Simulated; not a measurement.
**CH8N2Si: single points with varied inputs**

Aim: run CH8N2Si under a spread of inputs, and see what each costs and gives.

Method: the settings change from run to run; program: unnamed code, Gaussian basis.

### 1 The geometry

An earlier PBE0-D4 in a triple-zeta def2 set relaxation fixed the geometry.

12 atoms, charge 0, spin multiplicity 1.

Atoms are counted from 1 here; the program's logs count them from 0.

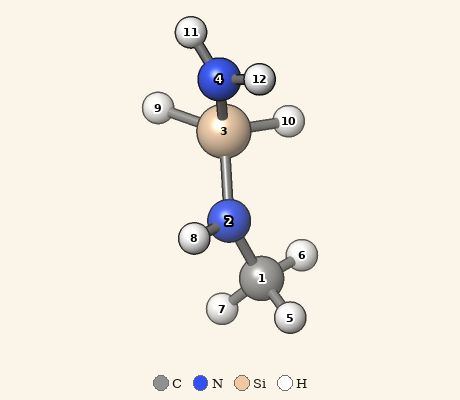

The geometry (carbon grey, nitrogen blue, silicon light orange, hydrogen white); atoms are numbered from 1 in the order of the file.

As a file:

```xyz
12
charge 0, multiplicity 1
C    -1.5124    1.0460    0.5733
N    -0.7500    0.0582   -0.1541
Si    0.8273   -0.4682    0.2446
N     1.5828   -1.0255   -1.1861
H    -2.0995    1.6737   -0.1049
H    -0.8287    1.7049    1.1141
H    -2.1997    0.6123    1.3110
H    -1.3092   -0.5426   -0.7393
H     0.9501   -1.6320    1.1744
H     1.4303    0.7161    0.9263
H     2.2494   -1.7779   -1.1499
H     1.7366   -0.4204   -1.9754
```

### 2 r2SCAN0/cc-pVDZ

This run has coordinates scaled by 1.12, a point charge of 2.00 e beside it, D3(BJ) with three-body dispersion, high accuracy.

The input, in.yaml:

```yaml
crystal:
  periodic: [false, false, false]
  atoms:
    - {symbol: C, position_ang: [-1.693912, 1.171566, 0.642132]}
    - {symbol: N, position_ang: [-0.839949, 0.065194, -0.172543]}
    - {symbol: Si, position_ang: [0.926614, -0.524419, 0.274004]}
    - {symbol: N, position_ang: [1.772717, -1.148574, -1.328420]}
    - {symbol: H, position_ang: [-2.351466, 1.874587, -0.117468]}
    - {symbol: H, position_ang: [-0.928200, 1.909448, 1.247750]}
    - {symbol: H, position_ang: [-2.463686, 0.685818, 1.468272]}
    - {symbol: H, position_ang: [-1.466266, -0.607686, -0.828071]}
    - {symbol: H, position_ang: [1.064085, -1.827855, 1.315280]}
    - {symbol: H, position_ang: [1.601920, 0.802045, 1.037459]}
    - {symbol: H, position_ang: [2.519366, -1.991256, -1.287879]}
    - {symbol: H, position_ang: [1.945015, -0.470804, -2.212437]}
basis:
  gaussian: {orbitals: cc-pVDZ, point_charges: [{charge: 2.00, position_ang: [5.966, 0.124, -0.613]}]}
hamiltonian: {xc: {name: r2SCAN0}, dispersion: d3bjatm}
accuracy: high
output: {forces: true}
```

Started as:

```
> dft run in.yaml --threads 4 --pin off --events-out ev --progress --plain --max-ram 10444MiB
```

Output, cut to the lines that bear on the results:

```text
Functional definition: r2SCAN0
  name "r2SCAN0"
  cite "Bursch, Neugebauer, Ehlert & Grimme, J. Chem. Phys. 156, 134105 (2022) doi:10.1063/5.0086040"
  cite "Furness, Kaplan, Ning, Perdew & Sun, J. Phys. Chem. Lett. 11, 8208 (2020) doi:10.1021/acs.jpclett.0c02405"
  cite "Furness, Kaplan, Ning, Perdew & Sun, J. Phys. Chem. Lett. 11, 9248 (2020) doi:10.1021/acs.jpclett.0c03077"
  parent r2scan
[...]
2436 factors; integrals over basis functions are off by at most 9.2e-9 eV
[...]
mean field -12019.54373781 eV, -441.7100852253 hartree, gradient 8.9e-8 eV, S^2 0.000000; 0 other end points of the search recorded, 0 dependent functions left out
[...]
reference -12019.54373855 eV, -441.7100852523 hartree; 21, 21 occupied and 79, 79 virtual orbitals, 2436 factors
Total energy: -12019.61230244 eV, -441.7126049288 hartree
Atom 0 at    -1.693912     1.171566     0.642132 Å, force     0.113986     0.133702     0.255144 eV/Å
Atom 1 at    -0.839949     0.065194    -0.172543 Å, force    -0.159171    -0.537399     0.136804 eV/Å
Atom 2 at     0.926614    -0.524419     0.274004 Å, force    -2.013094     0.058612    -0.660422 eV/Å
Atom 3 at     1.772717    -1.148574    -1.328420 Å, force     2.092467     0.694097    -0.145698 eV/Å
Atom 4 at    -2.351466     1.874587    -0.117468 Å, force     1.844997    -2.020782     1.773364 eV/Å
Atom 5 at    -0.928200     1.909448     1.247750 Å, force    -1.836516    -2.024620    -1.645734 eV/Å
Atom 6 at    -2.463686     0.685818     1.468272 Å, force     2.097331     1.062189    -2.235412 eV/Å
Atom 7 at    -1.466266    -0.607686    -0.828071 Å, force     2.025240     2.147955     2.359424 eV/Å
Atom 8 at     1.064085    -1.827855     1.315280 Å, force     0.031215     1.721391    -1.535666 eV/Å
Atom 9 at     1.601920     0.802045     1.037459 Å, force    -0.614756    -1.642884    -1.102065 eV/Å
Atom 10 at     2.519366    -1.991256    -1.287879 Å, force    -2.637961     2.689702    -0.161285 eV/Å
Atom 11 at     1.945015    -0.470804    -2.212437 Å, force    -0.712431    -2.290013     2.901922 eV/Å
Dipole moment:    -0.550477     0.050346    -0.040549 e Å
```

Wall time 4.7 s (4 threads of AMD EPYC 7B13, shared host); peak memory 0.48 GiB.

Largest force 3.779 eV/Å, dipole 2.66 D.

### 3 RPBE/pcseg-2

Options: D4 dispersion, high accuracy.

The input, in.yaml:

```yaml
crystal:
  periodic: [false, false, false]
  atoms:
    - {symbol: C, position_ang: [-1.512422, 1.046041, 0.573332]}
    - {symbol: N, position_ang: [-0.749955, 0.058209, -0.154056]}
    - {symbol: Si, position_ang: [0.827334, -0.468231, 0.244646]}
    - {symbol: N, position_ang: [1.582783, -1.025513, -1.186089]}
    - {symbol: H, position_ang: [-2.099523, 1.673738, -0.104882]}
    - {symbol: H, position_ang: [-0.828750, 1.704864, 1.114062]}
    - {symbol: H, position_ang: [-2.199720, 0.612337, 1.310957]}
    - {symbol: H, position_ang: [-1.309166, -0.542577, -0.739349]}
    - {symbol: H, position_ang: [0.950076, -1.632014, 1.174357]}
    - {symbol: H, position_ang: [1.430286, 0.716111, 0.926303]}
    - {symbol: H, position_ang: [2.249434, -1.777907, -1.149892]}
    - {symbol: H, position_ang: [1.736621, -0.420361, -1.975390]}
basis:
  gaussian: {orbitals: pcseg-2}
hamiltonian: {xc: {name: RPBE}, dispersion: d4}
accuracy: high
output: {forces: true}
```

Same command.

Output, cut to the lines that bear on the results:

```text
Functional definition: RPBE
  name "RPBE"
  cite "Hammer, Hansen & Nørskov, Phys. Rev. B 59, 7413 (1999) doi:10.1103/PhysRevB.59.7413"
  cite "Perdew, Burke & Ernzerhof, Phys. Rev. Lett. 77, 3865 (1996) doi:10.1103/PhysRevLett.77.3865"
[...]
4413 factors; integrals over basis functions are off by at most 2.9e-8 eV
[...]
mean field -12027.78028884 eV, -442.0127728926 hartree, gradient 1.7e-8 eV, S^2 0.000000; 0 other end points of the search recorded, 0 dependent functions left out
[...]
reference -12027.78029416 eV, -442.0127730881 hartree; 21, 21 occupied and 215, 215 virtual orbitals, 4413 factors
Total energy: -12028.59247833 eV, -442.0426203059 hartree
Atom 0 at    -1.512422     1.046041     0.573332 Å, force    -0.145281     0.197398     0.127601 eV/Å
Atom 1 at    -0.749955     0.058209    -0.154056 Å, force     0.062835    -0.030351    -0.204684 eV/Å
Atom 2 at     0.827334    -0.468231     0.244646 Å, force     0.143280     0.022631     0.346181 eV/Å
Atom 3 at     1.582783    -1.025513    -1.186089 Å, force    -0.092120    -0.114153    -0.134080 eV/Å
Atom 4 at    -2.099523     1.673738    -0.104882 Å, force    -0.144958     0.150272    -0.141467 eV/Å
Atom 5 at    -0.828750     1.704864     1.114062 Å, force     0.134622     0.139731     0.117871 eV/Å
Atom 6 at    -2.199720     0.612337     1.310957 Å, force    -0.164645    -0.087065     0.180242 eV/Å
Atom 7 at    -1.309166    -0.542577    -0.739349 Å, force    -0.192849    -0.203091    -0.200235 eV/Å
Atom 8 at     0.950076    -1.632014     1.174357 Å, force     0.032145    -0.158177     0.114597 eV/Å
Atom 9 at     1.430286     0.716111     0.926303 Å, force     0.056565     0.147142     0.089180 eV/Å
Atom 10 at     2.249434    -1.777907    -1.149892 Å, force     0.237603    -0.257431    -0.013807 eV/Å
Atom 11 at     1.736621    -0.420361    -1.975390 Å, force     0.072803     0.193093    -0.281400 eV/Å
Dipole moment:    -0.045264    -0.006300    -0.202490 e Å
```

Wall time 12 s (4 threads of AMD EPYC 7B13, shared host); peak memory 1.4 GiB.

Largest force 0.375 eV/Å, dipole 1.00 D.

### 4 CAM-B3LYP/6-31G

Edit in.yaml of step 3 so:

```diff
@@ -16,5 +16,4 @@
 basis:
-  gaussian: {orbitals: pcseg-2}
-hamiltonian: {xc: {name: RPBE}, dispersion: d4}
-accuracy: high
+  gaussian: {orbitals: 6-31G}
+hamiltonian: {xc: {name: CAM-B3LYP}}
 output: {forces: true}
```

Same command.

Output, cut to the lines that bear on the results:

```text
Functional definition: CAM-B3LYP
  name "CAM-B3LYP"
  cite "Yanai, Tew & Handy, Chem. Phys. Lett. 393, 51 (2004) doi:10.1016/j.cplett.2004.06.011"
  cite "Iikura, Tsuneda, Yanai & Hirao, J. Chem. Phys. 115, 3540 (2001) doi:10.1063/1.1383587"
  cite "Becke, Phys. Rev. A 38, 3098 (1988) doi:10.1103/PhysRevA.38.3098"
  cite "Lee, Yang & Parr, Phys. Rev. B 37, 785 (1988) doi:10.1103/PhysRevB.37.785"
  cite "Vosko, Wilk & Nusair, Can. J. Phys. 58, 1200 (1980) doi:10.1139/p80-159"
[...]
  # Exact exchange under (alpha + beta erf(omega r))/r, Becke's under what is left of 1/r.
[...]
787 factors; integrals over basis functions are off by at most 2.3e-4 eV
330 factors; integrals over basis functions are off by at most 6.1e-6 eV
[...]
mean field -12021.05662364 eV, -441.7656827541 hartree, gradient 2.5e-5 eV, S^2 0.000000; 0 other end points of the search recorded, 0 dependent functions left out
[...]
Atom 2 at     0.827334    -0.468231     0.244646 Å, force     0.450790     0.027950     1.042845 eV/Å
Atom 3 at     1.582783    -1.025513    -1.186089 Å, force     1.059651    -0.179714    -0.848014 eV/Å
Atom 4 at    -2.099523     1.673738    -0.104882 Å, force    -0.034693     0.030211    -0.011065 eV/Å
Atom 5 at    -0.828750     1.704864     1.114062 Å, force     0.015699     0.072091     0.035416 eV/Å
Atom 6 at    -2.199720     0.612337     1.310957 Å, force    -0.043793    -0.022143     0.044625 eV/Å
Atom 7 at    -1.309166    -0.542577    -0.739349 Å, force    -0.019970    -0.021858    -0.224250 eV/Å
Atom 8 at     0.950076    -1.632014     1.174357 Å, force     0.055095    -0.199317     0.173378 eV/Å
Atom 9 at     1.430286     0.716111     0.926303 Å, force     0.107312     0.182136     0.141823 eV/Å
Atom 10 at     2.249434    -1.777907    -1.149892 Å, force    -0.069067    -0.287271    -0.075568 eV/Å
Atom 11 at     1.736621    -0.420361    -1.975390 Å, force    -0.179201     0.034450    -0.207779 eV/Å
Dipole moment:     0.017712    -0.007465    -0.124809 e Å
```

Run time: 0.9 s. Hardware: 4 threads of AMD EPYC 7B13, shared host.

Largest force 1.369 eV/Å, dipole 0.61 D.

### 5 SVWN5/STO-3G

This run has multiplicity 3, atoms shaken by 0.08 Å, a point charge of 0.50 e beside it.

The input, in.yaml:

```yaml
crystal:
  periodic: [false, false, false]
  atoms:
    - {symbol: C, position_ang: [-1.455371, 1.155180, 0.500474]}
    - {symbol: N, position_ang: [-0.801441, -0.090759, -0.156528]}
    - {symbol: Si, position_ang: [0.846704, -0.264558, 0.178438]}
    - {symbol: N, position_ang: [1.650365, -0.919660, -1.055116]}
    - {symbol: H, position_ang: [-2.233628, 1.837830, -0.114937]}
    - {symbol: H, position_ang: [-0.830883, 1.762442, 1.025087]}
    - {symbol: H, position_ang: [-2.240338, 0.739051, 1.403629]}
    - {symbol: H, position_ang: [-1.334928, -0.478863, -0.757554]}
    - {symbol: H, position_ang: [1.061289, -1.619141, 1.284259]}
    - {symbol: H, position_ang: [1.386355, 0.737413, 0.939380]}
    - {symbol: H, position_ang: [2.208411, -1.760682, -1.160307]}
    - {symbol: H, position_ang: [1.828168, -0.426759, -1.973321]}
basis:
  gaussian: {orbitals: STO-3G, point_charges: [{charge: 0.50, position_ang: [5.255, -0.584, -0.397]}]}
magnetization: {spin_polarized: true, initial_magnetization: 2}
hamiltonian: {xc: {name: SVWN5}}
output: {forces: true}
```

Same command.

Output, cut to the lines that bear on the results:

```text
Functional definition: SVWN5
  name "SVWN5"
  cite "Dirac, Proc. Camb. Phil. Soc. 26, 376 (1930) doi:10.1017/S0305004100016108"
  cite "Slater, Phys. Rev. 81, 385 (1951) doi:10.1103/PhysRev.81.385"
  cite "Vosko, Wilk & Nusair, Can. J. Phys. 58, 1200 (1980) doi:10.1139/p80-159"
[...]
414 factors; integrals over basis functions are off by at most 4.6e-5 eV
[...]
mean field -11802.23309341 eV, -433.7240663420 hartree, gradient 1.5e-5 eV, S^2 2.001781; 6 other end points of the search recorded, 0 dependent functions left out
[...]
reference -11802.23311800 eV, -433.7240672456 hartree; 22, 20 occupied and 10, 12 virtual orbitals, 414 factors
Total energy: -11802.23311800 eV, -433.7240672456 hartree
Atom 0 at    -1.455371     1.155180     0.500474 Å, force    -7.594666    -3.513426    -0.785465 eV/Å
Atom 1 at    -0.801441    -0.090759    -0.156528 Å, force     4.344736     8.046575     9.251928 eV/Å
Atom 2 at     0.846704    -0.264558     0.178438 Å, force    -0.657903     2.235709    -2.098586 eV/Å
Atom 3 at     1.650365    -0.919660    -1.055116 Å, force     1.383258     1.083687    -2.756090 eV/Å
Atom 4 at    -2.233628     1.837830    -0.114937 Å, force     2.152835    -1.712471     0.755477 eV/Å
Atom 5 at    -0.830883     1.762442     1.025087 Å, force     3.322951     2.401811     1.723002 eV/Å
Atom 6 at    -2.240338     0.739051     1.403629 Å, force     2.329817     0.876881    -2.666251 eV/Å
Atom 7 at    -1.334928    -0.478863    -0.757554 Å, force    -6.831997    -5.341655    -7.879646 eV/Å
Atom 8 at     1.061289    -1.619141     1.284259 Å, force     0.554343    -3.117816     2.322430 eV/Å
Atom 9 at     1.386355     0.737413     0.939380 Å, force     0.583431     1.434478     1.699723 eV/Å
Atom 10 at     2.208411    -1.760682    -1.160307 Å, force     0.881944    -2.432897     0.456333 eV/Å
Atom 11 at     1.828168    -0.426759    -1.973321 Å, force    -0.423398     0.036825    -0.044431 eV/Å
Dipole moment:    -0.367157     0.247375    -0.257127 e Å
```

Wall time 0.75 s (4 threads of AMD EPYC 7B13, shared host).

Largest force 13.009 eV/Å, dipole 2.46 D, ⟨S²⟩ 2.002.

### 6 revPBE/def2-TZVPD

Options: D4 dispersion, relativity set to scalar.

The input, in.yaml:

```yaml
crystal:
  periodic: [false, false, false]
  atoms:
    - {symbol: C, position_ang: [-1.512422, 1.046041, 0.573332]}
    - {symbol: N, position_ang: [-0.749955, 0.058209, -0.154056]}
    - {symbol: Si, position_ang: [0.827334, -0.468231, 0.244646]}
    - {symbol: N, position_ang: [1.582783, -1.025513, -1.186089]}
    - {symbol: H, position_ang: [-2.099523, 1.673738, -0.104882]}
    - {symbol: H, position_ang: [-0.828750, 1.704864, 1.114062]}
    - {symbol: H, position_ang: [-2.199720, 0.612337, 1.310957]}
    - {symbol: H, position_ang: [-1.309166, -0.542577, -0.739349]}
    - {symbol: H, position_ang: [0.950076, -1.632014, 1.174357]}
    - {symbol: H, position_ang: [1.430286, 0.716111, 0.926303]}
    - {symbol: H, position_ang: [2.249434, -1.777907, -1.149892]}
    - {symbol: H, position_ang: [1.736621, -0.420361, -1.975390]}
basis:
  gaussian: {orbitals: def2-TZVPD}
hamiltonian: {xc: {name: revPBE}, dispersion: d4, pseudopotentials: {relativity: scalar}}
output: {forces: true}
```

The command is unchanged.

Output, cut to the lines that bear on the results:

```text
Functional definition: revPBE
  name "revPBE"
  cite "Zhang & Yang, Phys. Rev. Lett. 80, 890 (1998) doi:10.1103/PhysRevLett.80.890"
  cite "Perdew, Burke & Ernzerhof, Phys. Rev. Lett. 77, 3865 (1996) doi:10.1103/PhysRevLett.77.3865"
[...]
1215 factors; their error is unknown
[...]
mean field -12042.01950570 eV, -442.5360544605 hartree, gradient 3.3e-5 eV, S^2 0.000000; 0 other end points of the search recorded, 0 dependent functions left out
[...]
reference -12042.01957502 eV, -442.5360570079 hartree; 21, 21 occupied and 205, 205 virtual orbitals, 1215 factors
Total energy: -12042.71725129 eV, -442.5616961380 hartree
Relativity: scalar
Atom 0 at    -1.512422     1.046041     0.573332 Å, force    -0.115135     0.155769     0.105315 eV/Å
Atom 1 at    -0.749955     0.058209    -0.154056 Å, force     0.087214     0.018526    -0.161064 eV/Å
Atom 2 at     0.827334    -0.468231     0.244646 Å, force     0.158222     0.013508     0.347484 eV/Å
Atom 3 at     1.582783    -1.025513    -1.186089 Å, force    -0.154263    -0.100431    -0.086646 eV/Å
Atom 4 at    -2.099523     1.673738    -0.104882 Å, force    -0.158702     0.163564    -0.162741 eV/Å
Atom 5 at    -0.828750     1.704864     1.114062 Å, force     0.152802     0.159192     0.133142 eV/Å
Atom 6 at    -2.199720     0.612337     1.310957 Å, force    -0.181145    -0.099390     0.196419 eV/Å
Atom 7 at    -1.309166    -0.542577    -0.739349 Å, force    -0.218795    -0.236154    -0.229613 eV/Å
Atom 8 at     0.950076    -1.632014     1.174357 Å, force     0.024663    -0.148789     0.104778 eV/Å
Atom 9 at     1.430286     0.716111     0.926303 Å, force     0.050844     0.140906     0.078869 eV/Å
Atom 10 at     2.249434    -1.777907    -1.149892 Å, force     0.272190    -0.293258    -0.007329 eV/Å
Atom 11 at     1.736621    -0.420361    -1.975390 Å, force     0.082105     0.226557    -0.318613 eV/Å
Dipole moment:    -0.051328    -0.003726    -0.196585 e Å
```

It took 2 s on 4 threads of AMD EPYC 7B13, shared host.

Largest force 0.400 eV/Å, dipole 0.98 D.

### 7 PBE0-DH/cc-pVTZ

Options: atoms shaken by 0.15 Å, high accuracy.

The input, in.yaml:

```yaml
crystal:
  periodic: [false, false, false]
  atoms:
    - {symbol: C, position_ang: [-1.293865, 1.066577, 0.298727]}
    - {symbol: N, position_ang: [-0.683681, -0.116935, -0.030163]}
    - {symbol: Si, position_ang: [0.858930, -0.778906, 0.375835]}
    - {symbol: N, position_ang: [1.794122, -1.135527, -1.124797]}
    - {symbol: H, position_ang: [-2.045240, 1.748807, 0.054884]}
    - {symbol: H, position_ang: [-0.999958, 1.867426, 1.179936]}
    - {symbol: H, position_ang: [-2.349216, 0.690146, 1.151467]}
    - {symbol: H, position_ang: [-1.438262, -0.288954, -0.725788]}
    - {symbol: H, position_ang: [1.043846, -1.803181, 1.284295]}
    - {symbol: H, position_ang: [1.538309, 0.500163, 1.152882]}
    - {symbol: H, position_ang: [2.201130, -1.927365, -1.470584]}
    - {symbol: H, position_ang: [1.803173, -0.623398, -1.898616]}
basis:
  gaussian: {orbitals: cc-pVTZ}
hamiltonian: {xc: {name: PBE0-DH}}
accuracy: high
```

The command is unchanged.

Output, cut to the lines that bear on the results:

```text
Functional definition: PBE0-DH
  name "PBE0-DH"
  cite "Brémond & Adamo, J. Chem. Phys. 135, 024106 (2011) doi:10.1063/1.3604569"
  cite "Perdew, Burke & Ernzerhof, Phys. Rev. Lett. 77, 3865 (1996) doi:10.1103/PhysRevLett.77.3865"
[...]
4308 factors; integrals over basis functions are off by at most 1.8e-8 eV
[...]
mean field -12012.01855368 eV, -441.4335398092 hartree, gradient 2.2e-8 eV, S^2 0.000000; 0 other end points of the search recorded, 0 dependent functions left out
8 core orbitals not correlated: weight in the atoms' cores, before any rotation towards them, 1.000 or more for the frozen orbitals, at most 0.000 for the correlated occupied ones
reference -12012.01855588 eV, -441.4335398900 hartree; 13, 13 occupied and 215, 215 virtual orbitals, 4308 factors
second order -24.98241393 eV of doubles, -0.00000000 eV of singles
Total energy: -12015.14135762 eV, -441.5483007373 hartree
```

Run time: 13 s. Hardware: 4 threads of AMD EPYC 7B13, shared host; peak memory 1.6 GiB.

### 8 r2SCAN50/x2c-TZVPPall

Options: coordinates scaled by 0.96, high accuracy.

The input, in.yaml:

```yaml
crystal:
  periodic: [false, false, false]
  atoms:
    - {symbol: C, position_ang: [-1.451925, 1.004200, 0.550399]}
    - {symbol: N, position_ang: [-0.719957, 0.055881, -0.147894]}
    - {symbol: Si, position_ang: [0.794241, -0.449502, 0.234861]}
    - {symbol: N, position_ang: [1.519472, -0.984492, -1.138646]}
    - {symbol: H, position_ang: [-2.015542, 1.606789, -0.100687]}
    - {symbol: H, position_ang: [-0.795600, 1.636670, 1.069500]}
    - {symbol: H, position_ang: [-2.111731, 0.587844, 1.258519]}
    - {symbol: H, position_ang: [-1.256799, -0.520873, -0.709776]}
    - {symbol: H, position_ang: [0.912073, -1.566733, 1.127383]}
    - {symbol: H, position_ang: [1.373074, 0.687467, 0.889251]}
    - {symbol: H, position_ang: [2.159457, -1.706791, -1.103896]}
    - {symbol: H, position_ang: [1.667156, -0.403546, -1.896375]}
basis:
  gaussian: {orbitals: x2c-TZVPPall}
hamiltonian: {xc: {name: r2SCAN50}}
accuracy: high
output: {forces: true}
```

Launched as before.

Output, cut to the lines that bear on the results:

```text
Functional definition: r2SCAN50
  name "r2SCAN50"
  cite "Bursch, Neugebauer, Ehlert & Grimme, J. Chem. Phys. 156, 134105 (2022) doi:10.1063/5.0086040"
  cite "Furness, Kaplan, Ning, Perdew & Sun, J. Phys. Chem. Lett. 11, 8208 (2020) doi:10.1021/acs.jpclett.0c02405"
  cite "Furness, Kaplan, Ning, Perdew & Sun, J. Phys. Chem. Lett. 11, 9248 (2020) doi:10.1021/acs.jpclett.0c03077"
  parent r2scan
[...]
4419 factors; integrals over basis functions are off by at most 2.9e-8 eV
[...]
mean field -12042.41082536 eV, -442.5504351929 hartree, gradient 7.8e-8 eV, S^2 0.000000; 0 other end points of the search recorded, 0 dependent functions left out
[...]
reference -12042.41082596 eV, -442.5504352148 hartree; 21, 21 occupied and 226, 226 virtual orbitals, 4419 factors
Total energy: -12042.41082596 eV, -442.5504352148 hartree
Relativity: scalar
[...]
Atom 2 at     0.794241    -0.449502     0.234861 Å, force     0.417660    -0.027586     0.879625 eV/Å
Atom 3 at     1.519472    -0.984492    -1.138646 Å, force    -0.236218    -0.351895    -0.346017 eV/Å
Atom 4 at    -2.015542     1.606789    -0.100687 Å, force    -0.761060     0.831685    -0.750900 eV/Å
Atom 5 at    -0.795600     1.636670     1.069500 Å, force     0.763347     0.880275     0.708498 eV/Å
Atom 6 at    -2.111731     0.587844     1.258519 Å, force    -0.858337    -0.457683     0.914347 eV/Å
Atom 7 at    -1.256799    -0.520873    -0.709776 Å, force    -0.858819    -0.948201    -1.008957 eV/Å
Atom 8 at     0.912073    -1.566733     1.127383 Å, force     0.080074    -0.753958     0.680837 eV/Å
Atom 9 at     1.373074     0.687467     0.889251 Å, force     0.439775     0.768436     0.485498 eV/Å
Atom 10 at     2.159457    -1.706791    -1.103896 Å, force     1.073578    -1.255277    -0.017175 eV/Å
Atom 11 at     1.667156    -0.403546    -1.896375 Å, force     0.221640     0.926866    -1.350491 eV/Å
Dipole moment:    -0.043550    -0.013673    -0.222140 e Å
```

Wall time 19 s (4 threads of AMD EPYC 7B13, shared host); peak memory 1.8 GiB.

Largest force 1.653 eV/Å, dipole 1.09 D.

(Part 1 of 2 ends here.)
